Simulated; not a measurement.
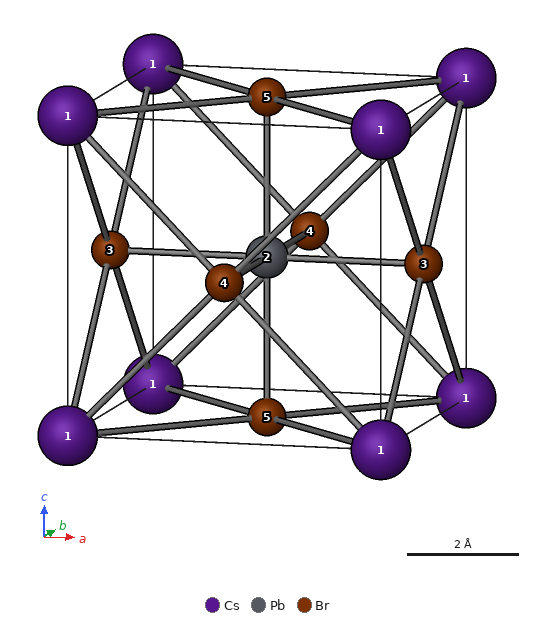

Figure 1. The structure as given in the input (ball-and-stick view of the cell of the calculation, seen slightly off an axis; atoms are numbered from 1 in the order of the input).

# Field-gradient calculation, with input and output: CsPbBr₃

CsPbBr₃ (Pm-3m, 5 atoms in the cell), computed with DFT, PBE, plane-wave PAW, default files, scalar-relativistic, no spin polarisation.

The structure derives from an entry of the Crystallography Open Database. Figures and captions count atoms from 1; the log counts them from 0 in places.

### Input file
```yaml
crystal:
  lattice:
    - [5.87, 0.0, 0.0]
    - [0.0, 5.87, 0.0]
    - [0.0, 0.0, 5.87]
  atoms:
    - { symbol: Cs, position: [0.0, 0.0, 0.0] }
    - { symbol: Pb, position: [0.5, 0.5, 0.5] }
    - { symbol: Br, position: [0.0, 0.5, 0.5] }
    - { symbol: Br, position: [0.5, 0.0, 0.5] }
    - { symbol: Br, position: [0.5, 0.5, 0.0] }
kpoints:
  mp_grid: { grid: [6, 6, 6] }
scf:
  occupations: { method: fermi_dirac, width: 0.01 }
hamiltonian:
  xc: pbe
  pseudopotentials: { kind: paw }
output:
  forces: true
  stress: true
  populations: true
  efg:
    quadrupole_moments_barn: { Cs: -0.00343, Br: 0.2579 }
    contact_densities: true
  write_density: true
  write_potential: true
  elf: true
  volumetric_format: npy
```

Command:
```bash
dft run input.yaml --threads 1 --pin off --max-ram 3072MiB --backend cpu --events-out ev --progress --plain --runs-dir out
```

### Output
```
Cs, Pb: output.efg is read without spin–orbit coupling, which moves field gradients at and beside such atoms by some per cent and up to a factor of two; PAW files take it under magnetization.noncollinear and magnetization.spin_orbit
Engine: dft, aarch64-unknown-linux-gnu
Pseudopotentials: kind: paw
Pseudopotential: Cs, paw, valence charge 9, recommended cutoff 420 eV (normal), Cs.paw
Pseudopotential: Pb, paw, valence charge 14, recommended cutoff 420 eV (normal), Pb.paw
Pseudopotential: Br, paw, valence charge 7, recommended cutoff 420 eV (normal), Br.paw
Functional definition: PBE
  parameter kappa = 0.804
  parameter beta = 0.06672455060314922
  exchange = pbe_x(kappa = kappa, mu = beta*pi^2/3)
  correlation = pbe_c(beta = beta)
Crystal: 5 atoms, lattice volume = 202.262 Å³
Basis set: ecut = 420 eV, 3911 PW (Γ), exchange–correlation on 80×80×80 points (8 copies of the dense FFT grid, shifted against one another)
Bands: 27, of which v1, the nominal top of the filled ones, is band 22 counted from 1 (21 counted from 0)
Symmetry: 48 space group operations
Space group: Pm-3m (ITA 221), of the structure as read, at distance tolerance 5.9e-5 Å
k-points: 20 of 216
Non-local potential: Cs, projectors of the file, l = 0: 3, l = 1: 2, l = 2: 2, l = 3: 2
Non-local potential: Pb, projectors of the file, l = 0: 2, l = 1: 2, l = 2: 2, l = 3: 2
Non-local potential: Br, projectors of the file, l = 0: 2, l = 1: 2, l = 2: 2
PAW form: soft (Blöchl's): semilocal exchange-correlation on the pseudo side does not see the compensation charge
PAW one-centre angular grid: Cs, 194 points (default); XC on 64 Gauss nodes
PAW one-centre angular grid: Pb, 590 points (default); XC on 64 Gauss nodes
PAW one-centre angular grid: Br, 110 points (default); XC on 64 Gauss nodes
Initial density: superposition of atomic densities (neutral atoms: chi_scale 0, normalization atom), corrected by the library's trained network
Initial wavefunctions: pseudopotential atomic-orbital guess
Functional: x = pbe(κ = 0.804, μ = 0.2195149727645171), c = pbe(β = 0.06672455060314922)
SCF iter   1: F=—  HF=-25933.215852 eV  |F-HF|=—  |Δ(HF+E_count)|=         —  Δρ=4.35e-4  dr2=4.21e-4  ethr=1.77e-3  ⟨swp⟩=8.4  Hψ=2930  notcnv=0
preconditioner: auto → Resta (q_TF=auto, 2.116 Å⁻¹)  ε∞=2.7  [insulator: Δε(μ)=1.535 eV  Ē_g=12.820 eV  σ=0.010 eV  W_gap=1.00  n_scr=26 (ndim 8)  ℏωp=16.9 eV  f_vac=0.046  D(μ)=0.00/eV (n_scr^D=0)  ε∞_Penn≈2.7]
SCF iter   2: F=—  HF=-25933.215842 eV  |F-HF|=—  |Δ(HF+E_count)|=   1.01e-5  Δρ=2.09e-4  dr2=1.01e-4  ethr=9.58e-7  ⟨swp⟩=3.1  Hψ=1656  notcnv=0  defer=20
SCF iter   3: F=—  HF=-25933.215918 eV  |F-HF|=—  |Δ(HF+E_count)|=   7.65e-5  Δρ=9.01e-5  dr2=1.69e-5  ethr=2.29e-7  ⟨swp⟩=2.0  Hψ=940  notcnv=0  defer=20
SCF iter   4: F=—  HF=-25933.215969 eV  |F-HF|=—  |Δ(HF+E_count)|=   5.07e-5  Δρ=2.95e-5  dr2=2.48e-6  ethr=3.84e-8  ⟨swp⟩=2.0  Hψ=940  notcnv=0  defer=20
SCF iter   5: F=—  HF=-25933.215974 eV  |F-HF|=—  |Δ(HF+E_count)|=   4.80e-6  Δρ=6.47e-6  dr2=1.12e-7  ethr=5.64e-9  ⟨swp⟩=2.0  Hψ=840  notcnv=0  defer=20
SCF iter   6: F=-25933.215974 eV  HF=-25933.215974 eV  |F-HF|=2.25e-9  |Δ(HF+E_count)|=   1.61e-7  Δρ=1.06e-6  dr2=2.34e-9  ethr=2.27e-10  ⟨swp⟩=14.6  Hψ=4447  notcnv=0
SCF 1 converged in 6 iterations: F = -25933.215974 eV  dr2 = 2.34e-9
  greatest PAW one-centre occupation: 0.982 electrons in one spin orbital (limit 2), on the Pb atom at site 1 (counted from 0), in its partial waves of l = 2
```

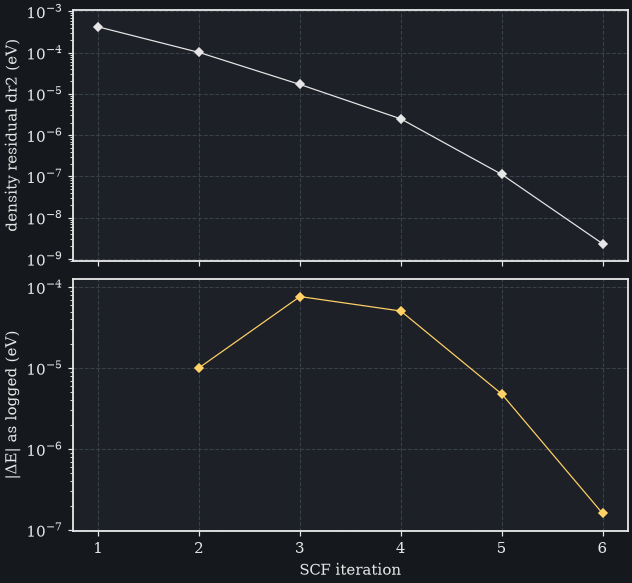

Figure 2. Convergence of the self-consistent field: density residual dr2 and size of the energy change against the SCF iteration. The residual falls at every step.

```
SCF converged after 6 iterations
Free energy (F): -25933.215974 eV
Harris-Foulkes:  -25933.215974 eV  (|F-HF|=2.25e-9)
Internal energy: -25933.215974 eV  (E = F + TS)
E sigma→0 (E₀):  -25933.215974 eV
Fermi energy:    4.605181 eV
--- Per-component energies (eV) ---
  E_band       = -240.188443
  E_kinetic    = 830.164981
  E_local      = -2659.694573  (includes V_loc(G=0)·N_el)
  E_nonlocal   = 591.200274
  E_hartree    = 977.276721
  E_xc         = -1189.935903
  E_vxc        = -570.968847  (∫ρ·V_xc dr)
  E_paw        = -22209.481850  (= ΣΔE_a)
  E_vpaw       = -385.444721  (= ΣTr[D̂ρ^β])
  E_aug_tail   = 0.000048  (compensation charges beyond the density's cutoff)
  E_ewald      = -2272.745672
  E_smearing   = -0.000000  (= −TS)
  E_closure    = 0.000000  (closes the sum)
  Σ components = -25933.215974   (vs F -25933.215974, Δ=0.00e0)
--- Forces (eV/Å), atoms counted from 1 ---
  atom   1  Cs    -0.00000000    -0.00000000    -0.00000000
  atom   2  Pb     0.00000000    -0.00000000     0.00000000
  atom   3  Br     0.00000000    -0.00000000    -0.00000000
  atom   4  Br     0.00000000    -0.00000000     0.00000000
  atom   5  Br     0.00000000     0.00000000     0.00000000
  max |Σ_I F_I| component: 2.18e-28 eV/Å
--- Stress (GPa, compression-positive) ---
        1.457177       0.000000       0.000000
       -0.000000       1.457177       0.000000
        0.000000       0.000000       1.457177
  P = ⅓ Tr σ = 1.4572 GPa (14.572 kbar)
--- PAW observables at the nuclei: V_zz in 10²¹ V/m², potentials from the cell's mean, atoms counted from 1 ---
  atom   1  Cs V_zz =    -0.000000   η = 0.0000   by run symmetry: forbidden   C_q = +0.0000 MHz
            electrostatic potential = -9372.298746 V   contact ρ = 1900598.594686 e/Å³
  atom   2  Pb V_zz =    +0.000000   η = 0.0000   by run symmetry: forbidden
            electrostatic potential = -17472.881029 V   contact ρ = 16532778.642610 e/Å³
  atom   3  Br V_zz =   +20.379000   η = 0.0000   by run symmetry: allowed   C_q = +127.0833 MHz
            electrostatic potential = -4906.391961 V   contact ρ = 293241.952867 e/Å³
  atom   4  Br V_zz =   +20.379000   η = 0.0000   by run symmetry: allowed   C_q = +127.0833 MHz
            electrostatic potential = -4906.391961 V   contact ρ = 293241.952867 e/Å³
  atom   5  Br V_zz =   +20.379000   η = 0.0000   by run symmetry: allowed   C_q = +127.0833 MHz
            electrostatic potential = -4906.391961 V   contact ρ = 293241.952867 e/Å³
--- Band table (eV; the first three rows and the last of 20) ---
  k-point 0: bands = ["-17.6534", "-13.0527", "-13.0527", "-12.8888", "-12.8888", "-12.8888", "-10.9996", "-10.2769", "-10.2769", "-4.4510", "-4.4510", "-4.4510", "-3.1286", "-0.5199", "-0.5199", "-0.5199", "1.6508", "1.6508", "1.6508", "1.7703", "1.7703", "1.7703", "6.8292", "7.9162", "7.9162", "8.6725", "8.6725"]
  k-point 1: bands = ["-17.6531", "-13.0526", "-13.0368", "-12.8890", "-12.8890", "-12.8888", "-10.9689", "-10.3367", "-10.2765", "-4.4480", "-4.4479", "-4.4479", "-3.3850", "-0.4976", "-0.4976", "-0.0167", "1.6173", "1.6194", "1.6194", "1.7388", "1.7388", "1.7587", "7.1022", "8.0829", "8.1271", "8.7629", "8.8326"]
  k-point 2: bands = ["-17.6526", "-13.0526", "-13.0046", "-12.8895", "-12.8895", "-12.8888", "-10.8783", "-10.4863", "-10.2756", "-4.4421", "-4.4416", "-4.4416", "-3.7520", "-0.4507", "-0.4507", "0.7858", "1.5466", "1.5466", "1.5528", "1.6851", "1.6851", "1.9692", "7.2838", "7.8327", "8.5268", "8.6242", "9.0096"]
  k-point 19: bands = ["-17.6506", "-12.9490", "-12.9490", "-12.8908", "-12.8908", "-12.8908", "-10.6071", "-10.6071", "-10.6071", "-5.1510", "-4.4854", "-4.4854", "-4.4854", "0.9422", "0.9422", "0.9422", "1.5504", "1.5504", "2.1391", "2.1391", "2.1391", "3.8467", "5.3747", "5.3747", "5.3747", "8.3224", "9.0002"]
--- Löwdin populations: 5 sites ---
  site symbol       q [e]
     0     Cs      8.2369
     1     Pb     13.4764
     2     Br      7.3847
     3     Br      7.3847
     4     Br      7.3847
  spilling = 0.003014 (of n_electrons = 44.000000)
```

### File populations.tsv
```
# site	symbol	l	j	q
# orbitals = lowdin
# n_electrons = 44.000000
# spilling = 0.003014
0	Cs	0_5S	-	1.996542
0	Cs	0_6S	-	0.248021
0	Cs	1_5P	-	5.992307
1	Pb	0_6S	-	1.942653
1	Pb	1_6P	-	1.536576
1	Pb	2_5D	-	9.997126
2	Br	0_4S	-	1.879983
2	Br	1_4P	-	5.504737
3	Br	0_4S	-	1.879983
3	Br	1_4P	-	5.504737
4	Br	0_4S	-	1.879983
4	Br	1_4P	-	5.504737
```

### File rho_z.tsv
```
# z_ang	rho[e/angstrom^3]
# format = dft-planar-average/11
# lattice	5.870000000	0.000000000	0.000000000
# lattice	0.000000000	5.870000000	0.000000000
# lattice	0.000000000	0.000000000	5.870000000
# sites	5
# site	55	0.000000000	0.000000000	0.000000000
# site	82	2.935000000	2.935000000	2.935000000
# site	35	0.000000000	2.935000000	2.935000000
# site	35	2.935000000	0.000000000	2.935000000
# site	35	2.935000000	2.935000000	0.000000000
0.000000	2.498583e-1
0.146750	2.493000e-1
0.293500	2.454592e-1
0.440250	2.325003e-1
0.587000	2.054267e-1
0.733750	1.664587e-1
0.880500	1.248328e-1
1.027250	8.990394e-2
1.174000	6.619792e-2
1.320750	5.396812e-2
1.467500	5.217572e-2
1.614250	6.057321e-2
1.761000	8.055178e-2
1.907750	1.151669e-1
2.054500	1.682975e-1
2.201250	2.417157e-1
2.348000	3.295363e-1
2.494750	4.181965e-1
2.641500	4.943608e-1
2.788250	5.476128e-1
2.935000	5.672566e-1
3.081750	5.476128e-1
3.228500	4.943608e-1
3.375250	4.181965e-1
3.522000	3.295363e-1
3.668750	2.417157e-1
3.815500	1.682975e-1
3.962250	1.151669e-1
4.109000	8.055178e-2
4.255750	6.057321e-2
4.402500	5.217572e-2
4.549250	5.396812e-2
4.696000	6.619792e-2
4.842750	8.990394e-2
4.989500	1.248328e-1
5.136250	1.664587e-1
5.283000	2.054267e-1
5.429750	2.325003e-1
5.576500	2.454592e-1
5.723250	2.493000e-1
```

### File v_z.tsv
```
# z_ang	v_es[eV]	v_tot[eV]
# format = dft-planar-average/11
# xc	pbe
# density_cutoff_ev	1680
# datasets	Cs=:simpson_from_first_knot:soft	Pb=:simpson_from_first_knot:soft	Br=:simpson_from_first_knot:soft
# lattice	5.870000000	0.000000000	0.000000000
# lattice	0.000000000	5.870000000	0.000000000
# lattice	0.000000000	0.000000000	5.870000000
# sites	5
# site	55	0.000000000	0.000000000	0.000000000
# site	82	2.935000000	2.935000000	2.935000000
# site	35	0.000000000	2.935000000	2.935000000
# site	35	2.935000000	0.000000000	2.935000000
# site	35	2.935000000	2.935000000	0.000000000
0.000000	-7.444881e-1	-9.783603e0
0.146750	-5.352214e-1	-9.436365e0
0.293500	8.895622e-2	-8.433419e0
0.440250	1.111749e0	-6.893686e0
0.587000	2.451875e0	-5.004988e0
0.733750	3.897856e0	-3.034487e0
0.880500	5.160235e0	-1.277207e0
1.027250	6.081472e0	9.271884e-2
1.174000	6.678220e0	1.030818e0
1.320750	6.991542e0	1.513701e0
1.467500	7.081527e0	1.531162e0
1.614250	6.966234e0	1.202739e0
1.761000	6.620758e0	4.357951e-1
1.907750	5.954431e0	-8.860550e-1
2.054500	4.671937e0	-2.924166e0
2.201250	2.538146e0	-5.850223e0
2.348000	-1.124958e-1	-9.302899e0
2.494750	-2.615595e0	-1.266705e1
2.641500	-4.504463e0	-1.536844e1
2.788250	-5.632039e0	-1.708190e1
2.935000	-6.003135e0	-1.766261e1
3.081750	-5.632039e0	-1.708190e1
3.228500	-4.504463e0	-1.536844e1
3.375250	-2.615595e0	-1.266705e1
3.522000	-1.124958e-1	-9.302899e0
3.668750	2.538146e0	-5.850223e0
3.815500	4.671937e0	-2.924166e0
3.962250	5.954431e0	-8.860550e-1
4.109000	6.620758e0	4.357951e-1
4.255750	6.966234e0	1.202739e0
4.402500	7.081527e0	1.531162e0
4.549250	6.991542e0	1.513701e0
4.696000	6.678220e0	1.030818e0
4.842750	6.081472e0	9.271884e-2
4.989500	5.160235e0	-1.277207e0
5.136250	3.897856e0	-3.034487e0
5.283000	2.451875e0	-5.004988e0
5.429750	1.111749e0	-6.893686e0
5.576500	8.895622e-2	-8.433419e0
5.723250	-5.352214e-1	-9.436365e0
```

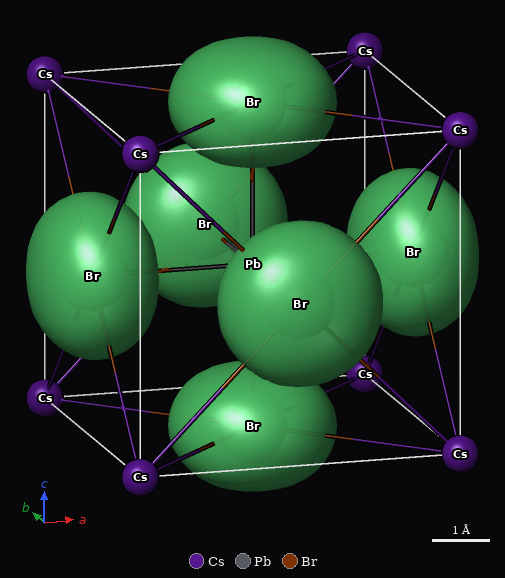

Figure 3. Isosurface of the ELF at 0.7 (green), seen slightly off an axis. Core shells and regions of very low density are left out. Sticks mark near contacts. The outline is the cell set on symmetry axes. Along the contacts the grid gives the following. Pb–Br (2.94 Å): the ELF peaks at about 0.85 in the valence shell of Br, 0.8 Å from its nucleus, and drops to about 0.20 between the two atoms. Cs–Br (4.15 Å): the ELF is about 0 at the midpoint, which marks two separate closed shells. The fields are those of the smooth PAW valence density.

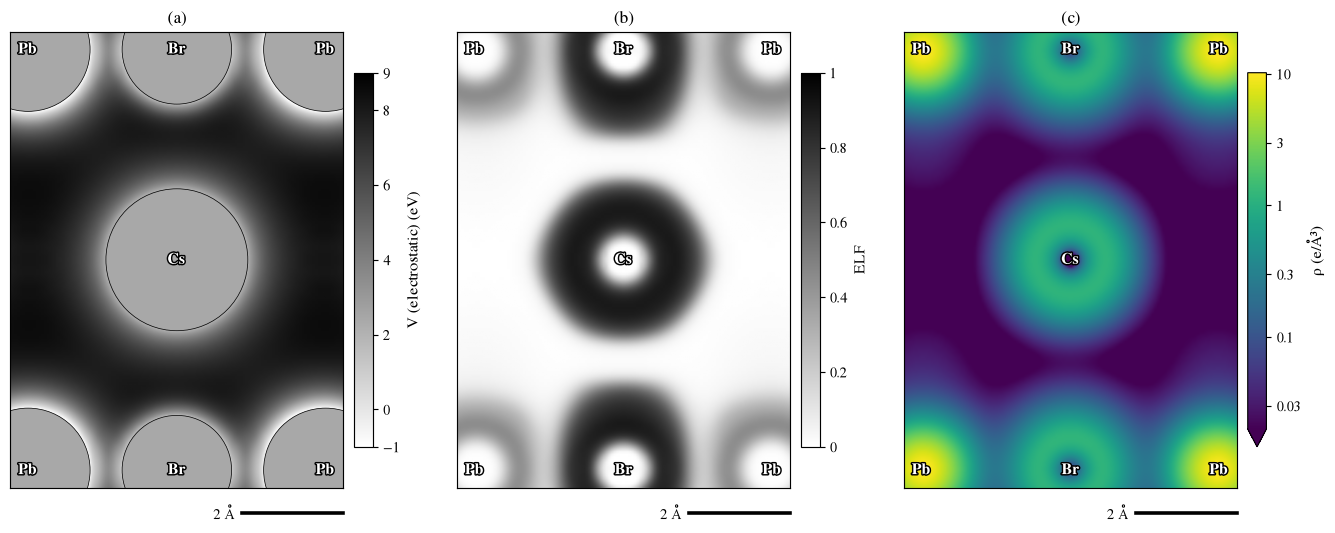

Figure 4. (a) electrostatic potential energy of an electron; (b) electron localisation function; (c) valence electron density on the (101) plane of the conventional cell. Grey discs, where drawn, cover atomic cores. The section cuts through Cs, Pb and Br sites. Pb–Br (2.94 Å): ρ is about 0.24 e/Å³ halfway; the ELF peaks at about 0.85 in the valence shell of Br, 0.8 Å from its nucleus, and drops to about 0.20 between the two atoms. Away from the nuclei the density in this plane falls to 0.004 e/Å³ at its lowest. The strong features right at Cs lie inside the PAW spheres (semicore, d or f shells) and say nothing about bonding. Outside the cores the potential energy rises away from the atoms and is highest about 2.2 Å from the nearest atoms; outside the discs it spans about 9 eV, and its zero is arbitrary.

### Results in brief

| quantity | value |
| --- | --- |
| outcome | converged |
| space group (tolerance 0.01 Å) | Pm-3m (221) |
| electrons treated | 44 |
| free energy | −25933.2160 eV |
| Fermi energy | 4.605 eV |
| gap on the k-point mesh | 1.53 eV |
| pressure | 1.46 GPa |
| field gradient V_zz (10²¹ V/m²) | Cs 0.0000, Pb 0.0000, Br 20.38, Br 20.38, Br 20.38 |
| largest force (length of the vector) | under 0.001 eV/Å |
| hardware | 1 thread of Arm Neoverse N1, 54 GiB of memory available, shared host |
| wall time | 26 s |
| peak memory | 0.53 GiB |

### Notes

The program warns: the field gradients leave out spin–orbit coupling. Spin–orbit coupling is left out, which matters for Pb.
